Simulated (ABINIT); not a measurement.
# A GW chain in ABINIT: NbAgO3 (Pm-3m), part 3 of 3

How does a plane-wave GW calculation on NbAgO3 (Pm-3m) run from the first input to the gap?

ABINIT 10.8.3; LDA and many-body steps on it, plane waves. Known limits of the many-body steps: not at the basis limit; d shell near the gap, gap tends to lie low; no spin-orbit coupling; coarse k mesh.

So far. Step 4 (Empty states on the mesh, 2×2×2 mesh, 55 bands): On this mesh the gap is 1.309 eV. Step 5 (Screening, 2×2×2 mesh, 51 bands, screening to 87.1 eV): Local fields lower ε∞ by 4 %. On a Γ-centred mesh this coarse the value itself is usually too large, while a short band sum pulls it down.

### 6. Self-energy, 2×2×2 mesh, 51 bands, screening to 87.1 eV

The self-energy is evaluated for the states that the input lists, and the levels follow from it, in one-shot runs by the linearised quasiparticle equation.

This step: G0W0 on LDA, plane waves, norm-conserving pseudopotentials.

The input, run.abi:

```
acell 3*1.0 Angstrom
rprim 
  4.023986000000 0.000000000000 0.000000000000
  0.000000000000 4.023986000000 0.000000000000
  0.000000000000 0.000000000000 4.023986000000
ntypat 3
znucl 41 47 8
natom 5
typat 1 2 3 3 3
xred 
  0.000000000000 0.000000000000 0.000000000000
  0.500000000000 0.500000000000 0.500000000000
  0.500000000000 0.000000000000 0.000000000000
  0.000000000000 0.500000000000 0.000000000000
  0.000000000000 0.000000000000 0.500000000000
pp_dirpath "pseudos"
pseudos "Nb.upf, Ag.upf, O.upf"
ecut 39
ngkpt 2 2 2
nshiftk 1
shiftk 0 0 0
kptopt 1
chksymbreak 0
istwfk *1
occopt 1
irdwfk 1
optdriver 4
nband 51
gwcalctyp 0
ecutsigx 39
symsigma 1
nkptgw 3
kptgw 
  0.5000000000 0.5000000000 0.0000000000
  0.5000000000 0.0000000000 0.0000000000
  0.0000000000 0.0000000000 0.0000000000
bdgw 
  23 27
  24 28
  23 28
ecuteps 3.2
irdscr 1
ppmodel 1
indata_prefix "in"
outdata_prefix "out"
tmpdata_prefix "tmp"
```

On the command line:

```sh
OMP_NUM_THREADS=1 mpirun -n 4 abinit run.abi > log
```

Numbers of over 12 decimals in the logs are rounded to 6 here.

The program printed:

```text
.Version 10.8.3 of ABINIT. v10.8.2 released Aug 2026.

 Symmetries : space group Pm -3 m (#221); Bravais cP (primitive cubic)
[... echo of the input left out ...]
== DATASET  1 ==================================================================
-   mpi_nproc: 4, omp_nthreads: 1 (-1 if OMP is not activated)

--- !DatasetInfo
iteration_state: {dtset: 1, }
dimensions: {natom: 5, nkpt: 4, mband: 51, nsppol: 1, nspinor: 1, nspden: 1, mpw: 5137, }
cutoff_energies: {ecut:  39.0, pawecutdg:  -1.0, }
electrons: {nelect:   5.00000000E+01, charge:   0.00000000E+00, occopt:   1.00000000E+00, tsmear:   1.00000000E-02, }

 SIGMA: Calculation of the GW corrections

 Based on a program developped by R.W. Godby, V. Olevano, G. Onida, and L. Reining.
 Incorporated in ABINIT by V. Olevano, G.-M. Rignanese, and M. Torrent.
.Using double precision arithmetic ; gwpc =  8

[... cell and pseudopotentials left out ...]
--------------------------------------------------------------------------------

 ==== K-mesh for the wavefunctions ====
 Number of points in the irreducible wedge :     4
[... list of points left out ...]
 Together with 48 symmetry operations and time-reversal symmetry
 yields     8 points in the full Brillouin Zone.

 ==== Q-mesh for screening function ====
 Number of points in the irreducible wedge :     4
[... list of points left out ...]
 Together with 48 symmetry operations and time-reversal symmetry
 yields     8 points in the full Brillouin Zone.

 vcoul_init : cutoff-mode = AUXILIARY_FUNCTION
 q-points for optical limit:   1
     1)      0.000010    0.000020    0.000030
 setmesh: FFT mesh size selected  =    45x   45x   45
          total number of points  =        91125

 Number of electrons calculated from density =   50.0000; Expected =   50.0000
 average of density, n =  0.113711
 r_s =    1.2805
 omega_plasma =   32.5280 [eV]

 === KS Band Gaps ===
  >>>> For spin  1
   Minimum direct gap =   1.5134 [eV], located at k-point      :   0.5000  0.0000  0.0000
   Fundamental gap    =   1.3087 [eV], Top of valence bands at :   0.5000  0.5000  0.0000
                                       Bottom of conduction at :   0.5000  0.0000  0.0000
 SIGMA fundamental parameters:
 PLASMON POLE MODEL  1
 number of plane-waves for SigmaX                 5137
 number of plane-waves for SigmaC and W            123
 number of plane-waves for wavefunctions          5137
 number of bands                                    51
 number of independent spin polarizations            1
 number of spinorial components                      1
 number of k-points in IBZ                           4
 number of q-points in IBZ                           4
 number of symmetry operations                      48
 number of k-points in BZ                            8
 number of q-points in BZ                            8
 number of frequencies for dSigma/dE                 9
 frequency step for dSigma/dE [eV]                0.25
 number of omega for Sigma on real axis              0
 max omega for Sigma on real axis  [eV]           0.00
 zcut for avoiding poles [eV]                     0.10

 EPSILON^-1 parameters (SCR file):
 dimension of the eps^-1 matrix on file            123
 dimension of the eps^-1 matrix used               123
 number of plane-waves for wavefunctions          5137
 number of bands                                    51
 number of q-points in IBZ                           4
 number of frequencies                               2
 number of real frequencies                          1
 number of imag frequencies                          1

 matrix elements of self-energy operator (all in [eV])

 Perturbative Calculation

--- !SelfEnergy_ee
iteration_state: {dtset: 1, }
kpoint     : [   0.500,    0.500,    0.000, ]
spin       : 1
KS_gap     :    3.797
QP_gap     :    5.189
Delta_QP_KS:    1.392
data: !SigmaeeData |
     Band     E0 <VxcDFT>   SigX SigC(E0)      Z dSigC/dE  Sig(E)    E-E0       E
       23   5.202 -23.628 -29.334   5.633   0.775  -0.290 -23.685  -0.057   5.146
       24   5.202 -23.628 -29.334   5.633   0.775  -0.290 -23.685  -0.057   5.146
       25   5.828 -21.234 -26.089   5.494   0.757  -0.321 -20.750   0.485   6.312
       26   9.625 -18.661 -12.514  -3.726   0.775  -0.290 -16.785   1.877  11.501
       27   9.625 -18.661 -12.514  -3.726   0.775  -0.290 -16.785   1.877  11.501

--- !SelfEnergy_ee
iteration_state: {dtset: 1, }
kpoint     : [   0.500,    0.000,    0.000, ]
spin       : 1
KS_gap     :    1.513
QP_gap     :    3.178
Delta_QP_KS:    1.664
data: !SigmaeeData |
     Band     E0 <VxcDFT>   SigX SigC(E0)      Z dSigC/dE  Sig(E)    E-E0       E
       24   5.623 -22.855 -28.360   5.699   0.767  -0.303 -22.706   0.149   5.772
       25   5.623 -22.855 -28.360   5.699   0.767  -0.303 -22.706   0.149   5.772
       26   7.136 -16.038  -9.802  -3.986   0.806  -0.241 -14.225   1.813   8.949
       27   9.593 -18.628 -12.538  -3.688   0.780  -0.282 -16.754   1.873  11.466
       28   9.593 -18.628 -12.538  -3.688   0.780  -0.282 -16.754   1.873  11.466

--- !SelfEnergy_ee
iteration_state: {dtset: 1, }
kpoint     : [   0.000,    0.000,    0.000, ]
spin       : 1
KS_gap     :    2.559
QP_gap     :    3.769
Delta_QP_KS:    1.210
data: !SigmaeeData |
     Band     E0 <VxcDFT>   SigX SigC(E0)      Z dSigC/dE  Sig(E)    E-E0       E
       23   4.728 -20.178 -25.329   5.842   0.755  -0.324 -19.656   0.522   5.250
       24   4.728 -20.178 -25.329   5.842   0.755  -0.324 -19.656   0.522   5.250
       25   4.728 -20.178 -25.329   5.842   0.755  -0.324 -19.656   0.522   5.250
       26   7.287 -16.852 -10.956  -3.741   0.804  -0.244 -15.120   1.732   9.020
       27   7.287 -16.852 -10.956  -3.741   0.804  -0.244 -15.120   1.732   9.020
       28   7.287 -16.852 -10.956  -3.741   0.804  -0.244 -15.120   1.732   9.020

== END DATASET(S) ==============================================================
================================================================================

 -outvars: echo values of variables after computation  --------
           etotal      0.0000000000E+00
            nband          51
             nkpt           4
          spgroup         221
 [... the other variables as echoed above ...]

 Calculation completed.
```

Wall time 4.2 s (4 MPI ranks of Arm Neoverse V2, shared host); peak memory 0.72 GiB; 17 s of CPU time.

Numbers from this step:

| Property | Result |
| --- | --- |
| G0W0 gap on the points computed | 2.637 eV |
| starting gap on the mesh | 1.309 eV |
| k of the valence top | 0.5, 0.5, 0 |
| k of the conduction bottom | 0.5, 0, 0 |
| Z at the valence top | 0.757 |
| Z at the conduction bottom | 0.806 |
| least direct G0W0 gap on the computed points | 3.177 eV |

The gap on the mesh goes from 1.31 eV to 2.64 eV, a correction of +1.33 eV.

Limits: finite bands, cutoff and mesh; d shell near the gap, gap tends to lie low; no spin-orbit coupling; coarse k mesh. v1 is the top filled band, c1 the lowest empty one. The levels before and after the correction (eV, zero at the valence-band top of each column):

|  | conduction bottom | valence top |
| --- | --- | --- |
| Kohn-Sham | 1.31 | 0.00 |
| G0W0 | 2.64 | 0.00 |

|  | level | energy (eV) |
| --- | --- | --- |
| Kohn-Sham | (0.5 0.5 0) v3-v2 | -0.625 |
| Kohn-Sham | (0.5 0.5 0) v1 | 0.000 |
| Kohn-Sham | (0.5 0.5 0) c1-c2 | 3.797 |
| Kohn-Sham | (0.5 0 0) v2-v1 | -0.205 |
| Kohn-Sham | (0.5 0 0) c1 | 1.309 |
| Kohn-Sham | (0.5 0 0) c2-c3 | 3.766 |
| G0W0 | (0.5 0.5 0) v3-v2 | -1.166 |
| G0W0 | (0.5 0.5 0) v1 | 0.000 |
| G0W0 | (0.5 0.5 0) c1-c2 | 5.189 |
| G0W0 | (0.5 0 0) v2-v1 | -0.540 |
| G0W0 | (0.5 0 0) c1 | 2.637 |
| G0W0 | (0.5 0 0) c2-c3 | 5.154 |

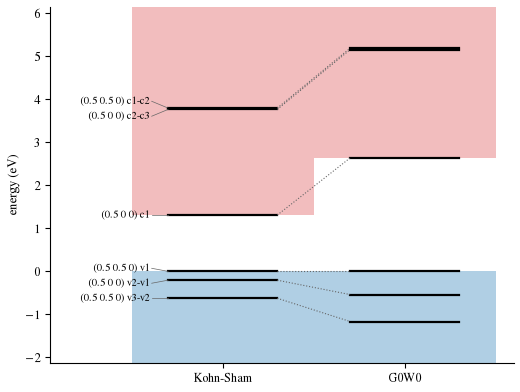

Levels before and after the correction. Shaded: valence and conduction bands.

### 7. Where the time went

Times are wall times on 4 MPI ranks of Arm Neoverse V2, shared host, good to a factor of about two.

| step | time | share | memory (GiB) |
| --- | --- | --- | --- |
| ground state | 40 s | 39 % | 0.36 |
| bands along the symmetry lines | 46 s | 44 % | 0.39 |
| empty states on the mesh | 7.8 s | 8 % | 0.29 |
| screening | 5.4 s | 5 % | 0.49 |
| self-energy | 4.2 s | 4 % | 0.72 |

### 8. Outcome

* LDA gap: 1.31 eV, indirect
* G0W0 gap on the mesh: 2.64 eV
* GW settings: 2×2×2 mesh, 51 bands, screening to 87.1 eV, Godby-Needs plasmon pole
* known limits: not at the basis limit; d shell near the gap, gap tends to lie low; no spin-orbit coupling; coarse k mesh

What this shows: G0W0 moves the gap on the mesh from 1.31 eV to 2.64 eV (+1.33 eV), with Z of 0.76 and 0.81 at the edges. Local fields lower the RPA ε∞ on this mesh from 18.95 to 18.18; a Γ-centred mesh this coarse tends to raise both, most where the direct gap is narrow, while a short band sum lowers them. Only 3 of the mesh's irreducible points were corrected, so a valley elsewhere could overtake. Bands and cutoff are finite, so the gap is not at the basis limit. The miss can reach some tenths of an eV and take either sign; the mesh is an error of its own. In the G0W0 run levels were corrected at 3 k points alone, so a gap called «on the mesh» is the least over those, and an edge elsewhere would be missed. The 2×2×2 mesh is coarse for this cell, which bears on the long-range parts of exchange and screening. This is the ideal cubic cell; many perovskites, halides above all, are cubic only on average, and local tilts or off-centring can widen the gap. A d shell, filled or nearly so, lies near the gap. One-shot GW converges very slowly in bands there, not always from below, and on a semilocal start the gap tends to come out low; starts rich in exact exchange can overshoot instead. The many-body steps are scalar-relativistic: spin-orbit coupling is not in them.

[Paths, hosts, dates, memory and timing lines, banners, echoed tables and standing remarks are left out of the program output.]

[Logs are printed without paths, hosts, clocks, repeated set-up lines and the standing remarks that a program may print on its own settings, such as how far it seeks lower states.]

[Runs of the session that timed out or met a known fault of the program may be left out.]

[Hosts, paths, dates, database ids (printed as entryN), source tags and the programs' standing remarks are cut or masked in the printed files.]

[G0W0 gaps are taken among the corrected bands and points alone; a level outside them can change the order at an edge.]

[Where the unnamed code stands beside ABINIT at settings called matched, ABINIT's density can come from a denser mesh and the files from another edition; pairs whose starting gaps differed by over 0.03 eV were left out, so agreement reads better than it is.]
